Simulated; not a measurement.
**Single-point calculation, with input and output: Ga2SbN3**

Ga2SbN3 (Cmc2₁, 12 atoms in the cell), computed with DFT PBE, scalar-relativistic, plane waves, PAW, no spin polarisation.

The structure derives from a Materials Project entry. It belongs to a series of runs on one base structure; here: band edges sought over the zone.

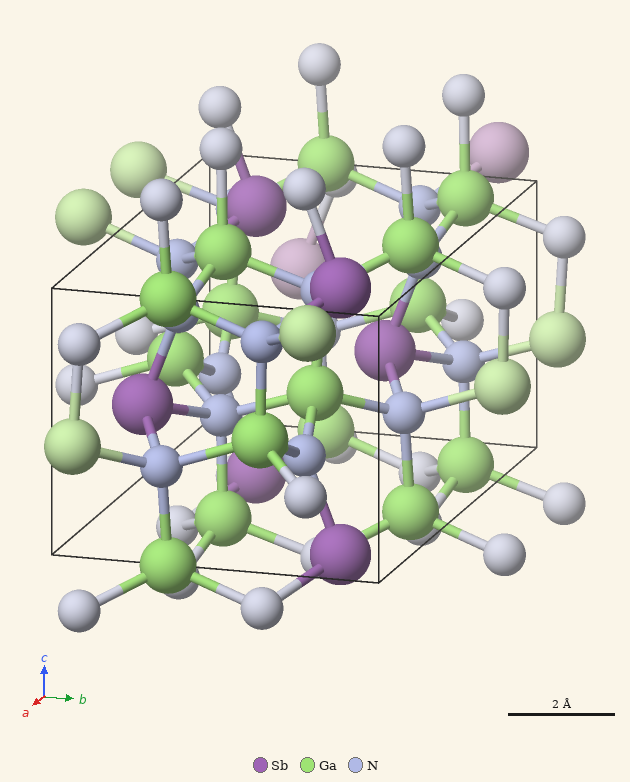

**Figure 1.** The input geometry (ball-and-stick view of the cell 2 times as large as that of the calculation, set on its symmetry axes, seen slightly off an axis; neighbours outside the cell are drawn fainter). An atom can appear more than once, as a periodic image. Near neighbours in the periodic cell (some may lie outside the picture): Sb has 3 N at 2.02 to 2.20 Å; Ga has 4 N at 1.91 to 2.02 Å; N has 2 Ga at 1.91 Å and 1 Sb at 2.02 Å; N has 3 Ga at 1.98 to 2.02 Å and 1 Sb at 2.20 Å.

**Summary**

```csv
quantity,value
outcome,converged
space group (tolerance 0.01 Å),Cmc2₁ (36)
electrons treated,112
free energy,−30405.1261 eV
Fermi energy,10.543 eV
gap on the k-point mesh,1.42 eV
gap on the band path,1.40 eV
pressure,0.03 GPa
largest force (length of the vector),0.010 eV/Å
hardware,"2 threads of Intel Xeon (Granite Rapids), 32 GiB of memory available, shared host"
wall time,50 s (CPU time 98 s)
peak memory,0.77 GiB
```

**Input file**
```yaml
crystal:
  lattice:
    - [0.0, 0.0, -5.2432217026]
    - [-4.9499683297, -3.2474730184, 0.0]
    - [0.0, 6.4949460368, 0.0]
  atoms:
    - { symbol: Sb, position: [0.4987491381, 0.3333333333, 0.3640927055] }
    - { symbol: Ga, position: [0.4976961128, 0.6818538738, -0.0185993945] }
    - { symbol: Ga, position: [0.4976961128, -0.0151872071, 0.6328800651] }
    - { symbol: Ga, position: [-0.0023038872, 0.6818538738, 0.7004532682] }
    - { symbol: Ga, position: [-0.0023038872, -0.0151872071, 0.3519327278] }
    - { symbol: Sb, position: [-0.0012508619, 0.3333333333, -0.0307593722] }
    - { symbol: "N", position: [0.1391479641, 0.3333333333, 0.4743069602] }
    - { symbol: "N", position: [0.1208553361, 0.7105338392, 0.0091037863] }
    - { symbol: "N", position: [0.1208553361, -0.0438671725, 0.6319032804] }
    - { symbol: "N", position: [0.6208553361, 0.7105338392, 0.7014300529] }
    - { symbol: "N", position: [0.6208553361, -0.0438671725, 0.3242295471] }
    - { symbol: "N", position: [0.6391479641, 0.3333333333, -0.1409736268] }
basis:
  ecutwfc: 420
kpoints:
  mp_grid: { grid: [6, 6, 6] }
  band_path: { path: [VBM, CBM], npoints: 2 }
hamiltonian:
  xc: pbe
scf:
  occupations: { method: gaussian, width: 0.02 }
output:
  forces: true
  stress: true
  eigenvalues: true
checkpoint:
  read: start.run
  write: ck
  compress: false
  write_wavefunctions: false
  write_every: 100000
```

Launched with:
```bash
dft run input.yaml --threads 2 --pin off --max-ram 5120MiB --backend cpu --events-out ev --progress --plain --runs-dir out
```

**Output**
```
Engine: dft, x86_64-unknown-linux-gnu
Pseudopotentials: kind: paw
Pseudopotential: Sb, paw, valence charge 15, recommended cutoff 420 eV (normal), Sb.paw
Pseudopotential: Ga, paw, valence charge 13, recommended cutoff 420 eV (normal), Ga.paw
Pseudopotential: N, paw, valence charge 5, recommended cutoff 420 eV (normal), N.paw
Functional definition: PBE
  parameter kappa = 0.804
  parameter beta = 0.06672455060314922
  exchange = pbe_x(kappa = kappa, mu = beta*pi^2/3)
  correlation = pbe_c(beta = beta)
Crystal: 12 atoms, lattice volume = 168.568 Å³
Basis set: ecut = 420 eV, 3287 PW (Γ), exchange–correlation on 72×80×90 points (8 copies of the dense FFT grid, shifted against one another)
Bands: 68, of which v1, the nominal top of the filled ones, is band 56 counted from 1 (55 counted from 0)
Symmetry: 4 space group operations
Space group: Cmc21 (ITA 36), of the structure as read, at distance tolerance 5.5e-5 Å
k-points: 52 of 216 (time reversal used)
Non-local potential: Sb, projectors of the file, l = 0: 2, l = 1: 2, l = 2: 2, l = 3: 2
Non-local potential: Ga, projectors of the file, l = 0: 2, l = 1: 2, l = 2: 3, l = 3: 1
Non-local potential: N, projectors of the file, l = 0: 2, l = 1: 2, l = 2: 1
PAW form: soft (Blöchl's): semilocal exchange-correlation on the pseudo side does not see the compensation charge
PAW one-centre angular grid: Sb, 590 points (default); XC on 64 Gauss nodes
PAW one-centre angular grid: Ga, 590 points (default); XC on 64 Gauss nodes
PAW one-centre angular grid: N, 110 points (default); XC on 64 Gauss nodes
Initial density: read from a saved state, or passed on in memory by an earlier SCF of this step, an earlier step, the calling program or the single point that the run made first
Stability of the state it starts from, as read at its close in the unpolarized treatment: not read negative (Ritz values of 1 − χ₀K, real part plus size of imaginary part, from 1.0 to 1.2, by its mixing steps under the symmetry group of the SCF that read it)
Initial wavefunctions: pseudopotential atomic-orbital guess
Functional: x = pbe(κ = 0.804, μ = 0.2195149727645171), c = pbe(β = 0.06672455060314922)
iter 1 solved again at ethr=1.53e-7 eV; its pass at ethr=3.10e-3 eV (dr2=1.71e-4 eV) is discarded
SCF iter   1: F=—  HF=-30405.126086 eV  |F-HF|=—  |Δ(HF+E_count)|=         —  Δρ=2.07e-6  dr2=6.39e-9  ethr=1.53e-7  ⟨swp⟩=3.1  Hψ=23230  notcnv=0
eigensolver tolerance schedule: the retry pair's looser diagonalisation over-reported the residual by 26771.84 of it (diagonalisation noise at an unbounded share of the residual, at the tolerance the schedule requests for it); recorded, not acted on — ethr = c·dr2/N_el stays at c = 1.0e-1
preconditioner: auto → Resta (q_TF=auto, 2.549 Å⁻¹)  ε∞=3.9  [insulator: Δε(μ)=1.416 eV  Ē_g=17.799 eV  σ=0.020 eV  W_gap=1.00  n_scr=46 (ndim 8)  ℏωp=30.3 eV  f_vac=0.016  D(μ)=0.00/eV (n_scr^D=0)  ε∞_Penn≈3.9]
SCF iter   2: F=—  HF=-30405.126086 eV  |F-HF|=—  |Δ(HF+E_count)|=   5.24e-7  Δρ=2.04e-6  dr2=6.94e-9  ethr=5.71e-12  ⟨swp⟩=7.8  Hψ=15204  notcnv=0
SCF iter   3: F=-30405.126086 eV  HF=-30405.126086 eV  |F-HF|=1.22e-9  |Δ(HF+E_count)|=   1.33e-9  Δρ=1.03e-6  dr2=1.66e-9  ethr=5.71e-12  ⟨swp⟩=2.0  Hψ=8258  notcnv=0
SCF 1 converged in 3 iterations: F = -30405.126086 eV  dr2 = 1.66e-9
  greatest PAW one-centre occupation: 0.996 electrons in one spin orbital (limit 2), on the Sb atom at site 0 (counted from 0), in its partial waves of l = 2
NSCF: frozen V_eff on 52 k-points
NSCF: frozen V_eff on 52 k-points
NSCF: frozen V_eff on 52 k-points
NSCF: frozen V_eff on 52 k-points
NSCF: frozen V_eff on 48 k-points
NSCF: frozen V_eff on 20 k-points
NSCF: frozen V_eff on 12 k-points
NSCF: frozen V_eff on 21 k-points
NSCF: frozen V_eff on 2 k-points
NSCF: frozen V_eff on 15 k-points
NSCF: frozen V_eff on 9 k-points
NSCF: frozen V_eff on 13 k-points
NSCF: frozen V_eff on 3 k-points
SCF converged after 3 iterations
Free energy (F): -30405.126086 eV
Harris-Foulkes:  -30405.126086 eV  (|F-HF|=1.22e-9)
Internal energy: -30405.126086 eV  (E = F + TS)
E sigma→0 (E₀):  -30405.126086 eV
Fermi energy:    10.542788 eV
--- Per-component energies (eV) ---
  E_band       = -392.809188
  E_kinetic    = 1654.312936
  E_local      = -11921.626218  (includes V_loc(G=0)·N_el)
  E_nonlocal   = 2716.870855
  E_hartree    = 5407.793795
  E_xc         = -908.529090
  E_vxc        = -876.810959  (∫ρ·V_xc dr)
  E_paw        = -17888.816253  (= ΣΔE_a)
  E_vpaw       = -2781.143650  (= ΣTr[D̂ρ^β])
  E_aug_tail   = 0.000201  (compensation charges beyond the density's cutoff)
  E_ewald      = -9465.132312
  E_smearing   = -0.000000  (= −TS)
  E_closure    = 0.000000  (closes the sum)
  Σ components = -30405.126086   (vs F -30405.126086, Δ=0.00e0)
--- Forces (eV/Å), atoms counted from 1 ---
  atom   1  Sb     0.00000000     0.00410704     0.00933591
  atom   2  Ga    -0.00077335     0.00690684    -0.00387373
  atom   3  Ga     0.00077335     0.00690684    -0.00387373
  atom   4  Ga    -0.00077335    -0.00690684    -0.00387373
  atom   5  Ga     0.00077335    -0.00690684    -0.00387373
  atom   6  Sb     0.00000000    -0.00410704     0.00933591
  atom   7  N      0.00000000    -0.00194076     0.00254341
  atom   8  N      0.00280219    -0.00029866    -0.00206581
  atom   9  N     -0.00280219    -0.00029866    -0.00206581
  atom  10  N      0.00280219     0.00029866    -0.00206581
  atom  11  N     -0.00280219     0.00029866    -0.00206581
  atom  12  N      0.00000000     0.00194076     0.00254341
  max |Σ_I F_I| component: 5.02e-7 eV/Å
--- Stress (GPa, compression-positive) ---
       -0.017236       0.000000       0.000000
        0.000000       0.081538       0.000000
        0.000000       0.000000       0.038329
  P = ⅓ Tr σ = 0.0342 GPa (0.342 kbar)
--- Band table (eV; the first three rows and the last of 52) ---
  k-point 0: bands = ["-19.3582", "-19.3581", "-19.3538", "-19.3495", "-19.2868", "-19.2730", "-19.2345", "-19.2342", "-19.2117", "-19.2000", "-6.7580", "-5.9658", "-5.7068", "-5.6951", "-5.4767", "-5.4394", "-4.6133", "-4.5830", "-4.5804", "-4.5466", "-4.5058", "-4.4982", "-4.4755", "-4.4618", "-4.4504", "-4.4392", "-4.4274", "-4.4222", "-4.3972", "-4.3882", "-4.3210", "-3.5025", "-3.3334", "-3.1312", "-3.1291", "-2.7125", "1.4256", "1.5072", "2.6891", "3.0728", "3.3361", "3.8763", "3.8954", "5.4580", "5.5516", "5.6646", "5.9642", "6.3971", "6.8118", "7.0577", "7.4203", "8.4147", "8.4640", "8.6496", "8.9927", "9.1704", "11.2773", "12.3945", "13.0644", "13.6926", "13.8859", "13.9182", "14.8171", "15.7971", "15.8421", "15.9422", "16.4670", "16.6881"]
  k-point 1: bands = ["-19.3583", "-19.3580", "-19.3537", "-19.3496", "-19.2864", "-19.2733", "-19.2345", "-19.2342", "-19.2117", "-19.2001", "-6.6980", "-5.9750", "-5.7399", "-5.6896", "-5.4762", "-5.4437", "-4.6024", "-4.5809", "-4.5760", "-4.5442", "-4.5038", "-4.5024", "-4.4784", "-4.4622", "-4.4512", "-4.4385", "-4.4237", "-4.4208", "-4.4072", "-4.3785", "-4.3222", "-3.6573", "-3.3976", "-3.1212", "-3.0606", "-2.6807", "1.3660", "1.5411", "2.7376", "3.0580", "3.4545", "4.0931", "4.1281", "4.9695", "5.5036", "5.8344", "6.1795", "6.4781", "6.5860", "7.0681", "7.3158", "8.1136", "8.4415", "8.6967", "8.7767", "9.5905", "11.4778", "12.3273", "13.0558", "13.5362", "13.7385", "13.9319", "14.5200", "15.3368", "15.6374", "15.9953", "16.6230", "16.7624"]
  k-point 2: bands = ["-19.3584", "-19.3579", "-19.3534", "-19.3497", "-19.2856", "-19.2741", "-19.2345", "-19.2343", "-19.2116", "-19.2002", "-6.5454", "-6.0279", "-5.7866", "-5.6966", "-5.4749", "-5.4521", "-4.5857", "-4.5746", "-4.5533", "-4.5373", "-4.5155", "-4.4977", "-4.4775", "-4.4643", "-4.4557", "-4.4355", "-4.4284", "-4.4156", "-4.4025", "-4.3679", "-4.3209", "-3.9890", "-3.3574", "-3.0877", "-3.0612", "-2.6675", "1.3455", "1.5647", "2.8427", "2.9895", "3.8417", "4.4007", "4.5058", "4.7049", "5.4202", "5.7506", "5.9759", "6.3292", "6.7400", "7.0964", "7.3891", "7.8503", "8.1085", "8.7105", "8.7930", "9.7521", "11.7246", "12.2257", "12.9222", "13.1979", "13.6670", "14.0986", "14.2315", "14.7827", "15.3898", "15.8149", "16.6249", "16.8512"]
  k-point 51: bands = ["-19.3582", "-19.3582", "-19.3513", "-19.3513", "-19.2793", "-19.2793", "-19.2344", "-19.2344", "-19.2060", "-19.2060", "-5.9358", "-5.9358", "-5.7651", "-5.7651", "-5.5240", "-5.5240", "-4.5568", "-4.5568", "-4.5349", "-4.5349", "-4.5321", "-4.5321", "-4.4910", "-4.4910", "-4.4513", "-4.4513", "-4.4079", "-4.4079", "-4.3705", "-4.3705", "-3.8541", "-3.8541", "-3.8351", "-3.8351", "-3.3125", "-3.3125", "1.2637", "1.2637", "3.2605", "3.2605", "3.8328", "3.8328", "6.0362", "6.0362", "6.2011", "6.2011", "6.5363", "6.5363", "7.0955", "7.0955", "7.2031", "7.2031", "7.6031", "7.6031", "9.2596", "9.2596", "12.0290", "12.0290", "12.0851", "12.0851", "14.0137", "14.0137", "15.1508", "15.1508", "15.4646", "15.4646", "16.5240", "16.5240"]
```
